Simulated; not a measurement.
# TiNCl(001) (Pmmn bulk, slab 13 Å thick): relaxation and tunnelling images, part 2 of 2

Aim: relax TiNCl(001) (Pmmn bulk, slab 13 Å thick), then simulate its STM images at several biases.

DFT PBE+D3(BJ), scalar-relativistic, plane waves, PAW. The steps go on from the part before.

## Step 3: Densities by energy window

The windows are in eV from the zero of bias; a denser mesh resolves them.

input.yaml reads:

```yaml
crystal:
  lattice:
    - [3.258, 0.0, 0.0]
    - [0.0, 3.937, 0.0]
    - [0.0, 0.0, 30.9529802089]
  atoms:
    - { symbol: Cl, position: [0.0, 0.0, 0.2907636014] }
    - { symbol: Ti, position: [0.5, 0.0, 0.348744771] }
    - { symbol: "N", position: [0.5, 0.5, 0.3613493809] }
    - { symbol: "N", position: [0.0, 0.0, 0.3865585808] }
    - { symbol: Ti, position: [0.0, 0.5, 0.3991631807] }
    - { symbol: Cl, position: [0.5, 0.5, 0.4571443503] }
    - { symbol: Cl, position: [0.0, 0.0, 0.5406371875] }
    - { symbol: Ti, position: [0.5, 0.0, 0.5997356686] }
    - { symbol: "N", position: [0.5, 0.5, 0.6119567984] }
    - { symbol: "N", position: [0.0, 0.0, 0.6369824691] }
    - { symbol: Ti, position: [0.0, 0.5, 0.6492202009] }
    - { symbol: Cl, position: [0.5, 0.5, 0.7085313226] }
basis:
  ecutwfc: 420.0
  fft_grid_basis: typed
kpoints:
  mp_grid: { grid: [15, 13, 1] }
hamiltonian:
  xc: pbe
  dispersion: d3bj
  pseudopotentials: { kind: paw }
scf:
  occupations: { method: gaussian, width: 0.05 }
output:
  forces: true
  eigenvalues: true
  band_densities:
    - { e_range: [-2.2, -1.4] }
    - { e_range: [-1.4, -0.8] }
    - { e_range: [-0.8, -0.45] }
    - { e_range: [-0.45, 0.0] }
    - { e_range: [0.0, 0.45] }
    - { e_range: [0.45, 0.8] }
    - { e_range: [0.8, 1.4] }
    - { e_range: [1.4, 2.0] }
  band_residual_tolerance: 1.0e-05
  write_potential: true
  elf: true
  write_density: true
  volumetric_format: npy
efield:
  axis: 3
  dipole_correction: true
  ramp_width: 0.04
checkpoint:
  read: start.run
  write: ck
  compress: false
  write_wavefunctions: false
  write_every: 100000
```

On the command line:

```
$ dft run input.yaml --threads 2 --pin off --max-ram 4423MiB --backend cpu --events-out ev --progress --plain --runs-dir out
```

Output, shortened:

```text
Warning: checkpoint.read: spin treatment differs: saved collinear, current unpolarized; the saved charge density seeds this run and the saved magnetisation is not carried: this deck is unpolarised; the saved density holds an absolute magnetisation of 1.7e-5 μB; saved orbitals and DFT+U [...]
Warning: RAYON_NUM_THREADS=2 ignored (pool sized by the plan → 2); use --threads N
[...]
Pseudopotentials: kind: paw
Pseudopotential: Cl, paw, valence charge 7, recommended cutoff 420 eV (normal), Cl.paw
Pseudopotential: Ti, paw, valence charge 12, recommended cutoff 420 eV (normal), Ti.paw
Pseudopotential: N, paw, valence charge 5, recommended cutoff 420 eV (normal), N.paw
Functional definition: PBE
[...]
Crystal: 12 atoms, lattice volume = 397.026 Å³
Basis set: ecut = 420 eV, 7861 PW (Γ), exchange–correlation on 48×54×432 points (8 copies of the dense FFT grid, shifted against one another)
Bands: 60, of which v1, the nominal top of the filled ones, is band 48 counted from 1 (47 counted from 0)
Symmetry: 4 space group operations
Space group: Pmm2 (ITA 25), of the structure as read, at distance tolerance 7.3e-5 Å
k-points: 56 of 195
[...]
WARN: The output density's exchange-correlation potential varies sharply where the density is thin. Do not read a vacuum level from v_tot or v_xc, or from such a field of the output density. On a cell that repeats whose density bears no net charge and no dipole along the vacuum's axis use [...]
--- Forces (eV/Å), atoms counted from 1 ---
  atom   1  Cl     0.00000000     0.00000000    -0.40171829
  atom   2  Ti     0.00000000     0.00000000     0.58215547
  atom   3  N      0.00000000     0.00000000     0.06203725
  atom   4  N      0.00000000     0.00000000    -0.04877351
  atom   5  Ti     0.00000000     0.00000000    -0.52731210
  atom   6  Cl     0.00000000     0.00000000     0.33600525
  atom   7  Cl     0.00000000     0.00000000    -0.00438285
  atom   8  Ti     0.00000000     0.00000000    -0.01165602
[...]
--- Band table (eV; the first three rows and the last of 56) ---
[...]
--- Band densities, each state counted as filled ---
  window                                       electrons  max residual (eV)  cut levels
  e_range: [-2.2, -1.4]                         8.000000             3.4e-9           0
  e_range: [-1.4, -0.8]                         0.841026             3.2e-9           0
  e_range: [-0.8, -0.45]                        0.143590             1.7e-9           0
  e_range: [-0.45, 0]                           0.041026             1.7e-9           0
  e_range: [0, 0.45]                            0.041026             3.5e-6           0
  e_range: [0.45, 0.8]                          0.287179             3.4e-6           0
  e_range: [0.8, 1.4]                           4.082051             3.3e-6           0
  e_range: [1.4, 2]                            10.348718             4.4e-6           0
```

Run time: 5.2 min. Hardware: 2 threads of Arm Neoverse N1, shared host; peak memory 1.5 GiB.

This gives gap on the mesh 0.44 eV (a mesh can miss band crossings, so it may be none).

band_densities.tsv:

```
# window	n_electrons	max_residual_ev	n_cut_levels
# fermi_ev = 0.446148
# range_zeros_ev = 0.446148
# range_zeros_ev: from where a range's energies are measured, in spin up and in spin down where the run solves two channels
e_range_-2.2_-1.4	8.000000	3.424e-9	0
e_range_-1.4_-0.8	0.841026	3.245e-9	0
e_range_-0.8_-0.45	0.143590	1.667e-9	0
e_range_-0.45_0	0.041026	1.741e-9	0
e_range_0_0.45	0.041026	3.523e-6	0
e_range_0.45_0.8	0.287179	3.350e-6	0
e_range_0.8_1.4	4.082051	3.318e-6	0
e_range_1.4_2	10.348718	4.379e-6	0
```

## Step 4: Simulated images

Images follow the Tersoff–Hamann model: the current is the local density of the sample's states between the Fermi level and the bias, at the tip's centre. Zero bias lies in the gap, 0.22 eV above the top filled level.

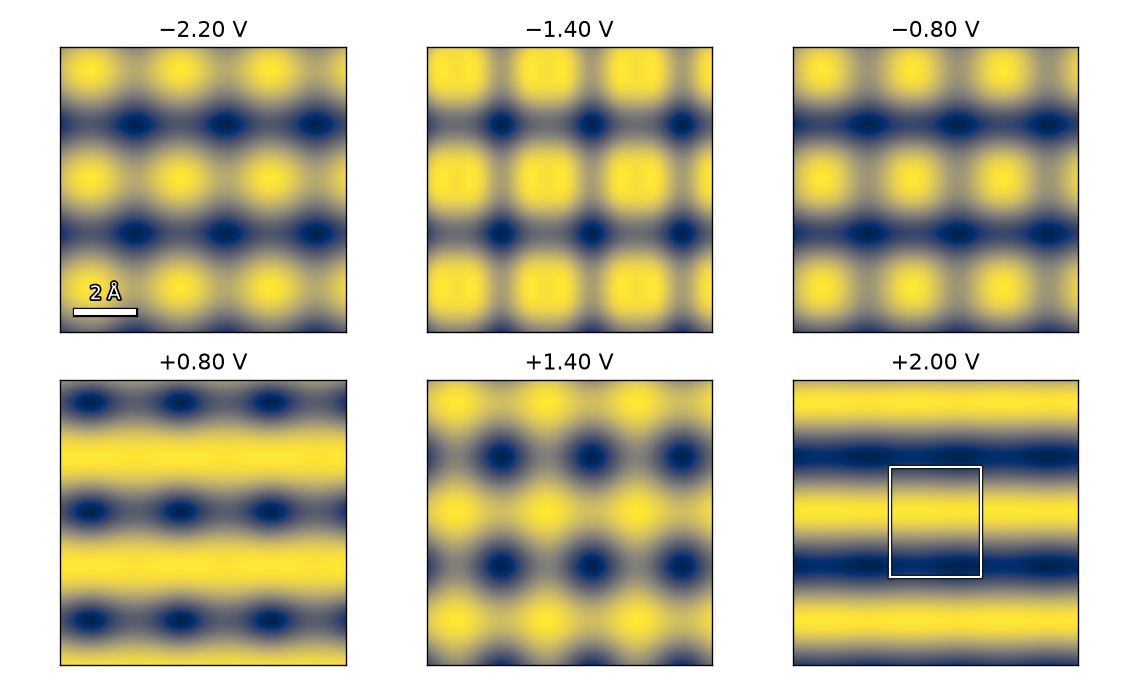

Constant-current images of TiNCl(001) (Pmmn bulk, slab 13 Å thick) at 6 sample biases, each on its own colour scale; the last shows the surface cell.

**How do the images change with bias?**

| bias | set point (e/Å³) | corrugation | brightest over |
| --- | --- | --- | --- |
| −2.20 V | 7.1 × 10⁻⁷ | 44 pm | top Cl atoms |
| −1.40 V | 3.5 × 10⁻⁹ | 8 pm | points between Cl and Ti atoms (bridge) |
| −0.80 V | 1.3 × 10⁻¹⁰ | 13 pm | top Cl atoms |
| +0.80 V | 2.4 × 10⁻⁸ | 7 pm | hollow sites |
| +1.40 V | 4.3 × 10⁻⁷ | 15 pm | top Cl atoms |
| +2.00 V | 1.8 × 10⁻⁶ | 21 pm | top Cl atoms |

The slab has a gap of 0.44 eV on its k-mesh, so no current flows between −0.22 V and +0.22 V.

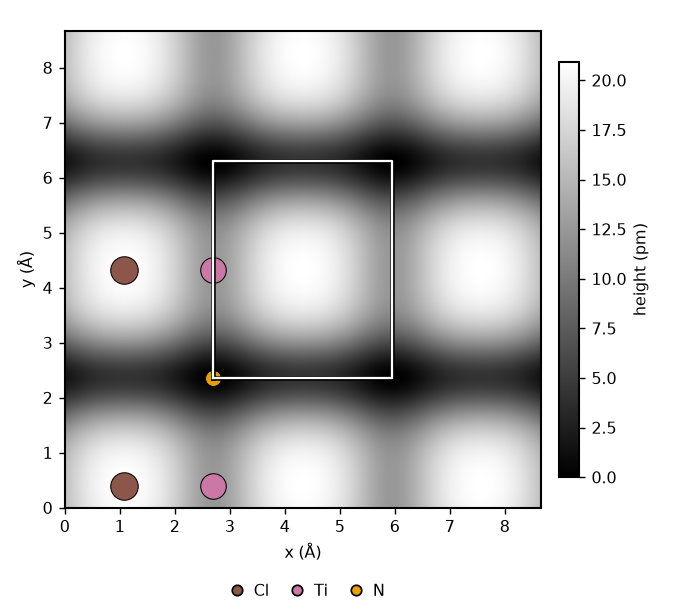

Constant-current image at a set point of 5.0 × 10⁻¹⁰ e/Å³, bias −0.80 V (filled states); exposed atoms are drawn over one corner and one cell is outlined.

The brightest spots lie over the top Cl atoms; the darkest points are over the N atoms about 2.2 Å below the slab's top atoms. The corrugation is 21 pm at a mean tip height of 3.5 Å.

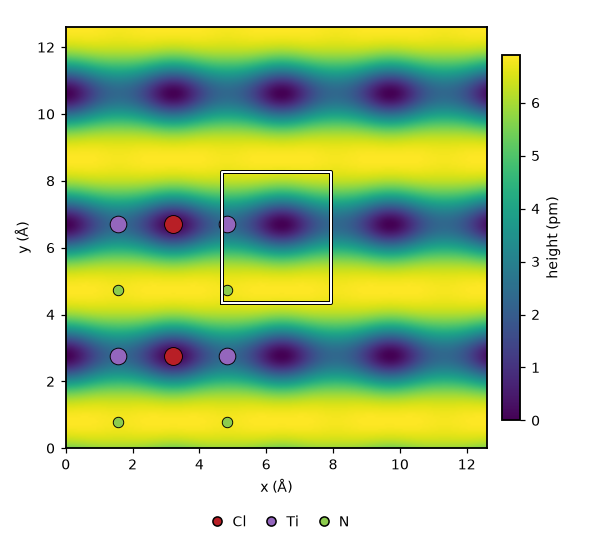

Constant-current image at a set point of 2.4 × 10⁻⁸ e/Å³, bias +0.80 V (empty states); exposed atoms are drawn over one corner and one cell is outlined.

The brightest spots lie over hollow sites; the darkest points are over the top Cl atoms. The corrugation is 7 pm at a mean tip height of 4.0 Å. So weak a contrast depends on the k-mesh and on the tip.

## Step 5: Decay, spin and depth

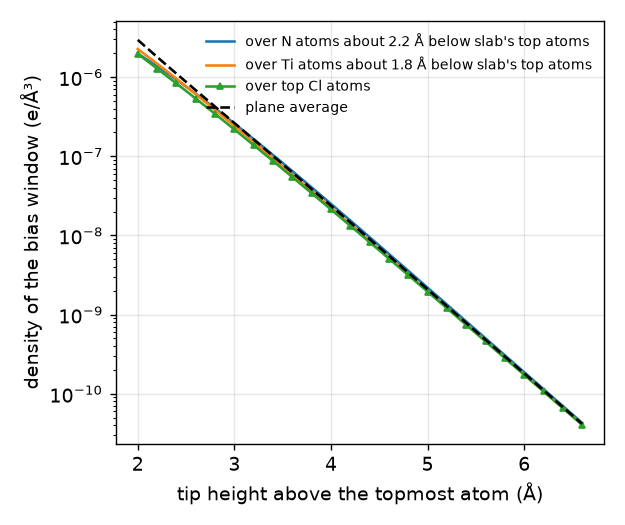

Approach curves over TiNCl(001) (Pmmn bulk, slab 13 Å thick) at a sample bias of +0.80 V.

**How fast does the current decay, and what apparent barrier height does that imply?**

Near 4 Å the plane average falls as exp(−2.42 z/Å), a factor of 11 per ångström, which gives an apparent barrier of 5.6 eV (0.952 eV Å² times the slope squared). The vacuum level lies 6.13 eV above zero bias.

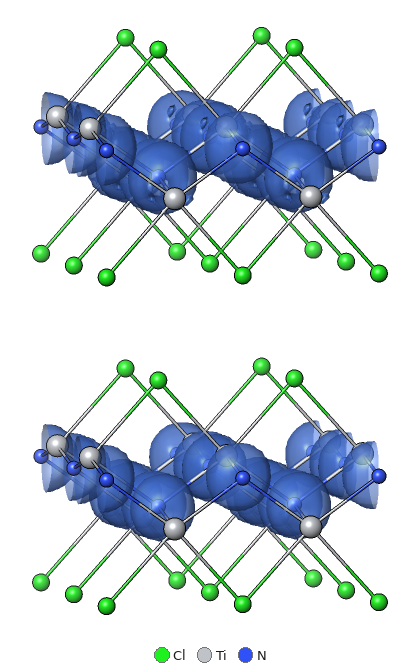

Density of all states between −0.80 and −0.45 eV from the zero of bias in the gap in TiNCl(001) (Pmmn bulk, slab 13 Å thick): blue isosurface at 1.6 × 10⁻³ e/Å³, seen from the side.

The density is that of the smooth PAW orbitals, smoothed near the nuclei.

**Where in the slab do these states sit?**

The window holds 0.14 states per cell. Shares by plane, top to bottom: Cl 0 %, TiN 30 %, TiN 27 %, Cl 0 %, Cl 0 %, TiN 22 %, TiN 20 %, Cl 0 %. The states avoid the outer planes.

## Step 6: Summary of results

This closing draws on all 2 parts.

```
                             quantity    value
vacuum level over zero bias, top face  6.13 eV
          gap of the slab on its mesh  0.44 eV
 corrugation at −0.80 V, tip 3.5 Å up    21 pm
 corrugation at +0.80 V, tip 4.0 Å up     7 pm
```

At −0.80 V the brightest spots lie over the top Cl atoms; the darkest points are over the N atoms about 2.2 Å below the slab's top atoms. At +0.80 V the brightest spots lie over hollow sites; the darkest points are over the top Cl atoms. A real tip's own states and forces would change the contrast.
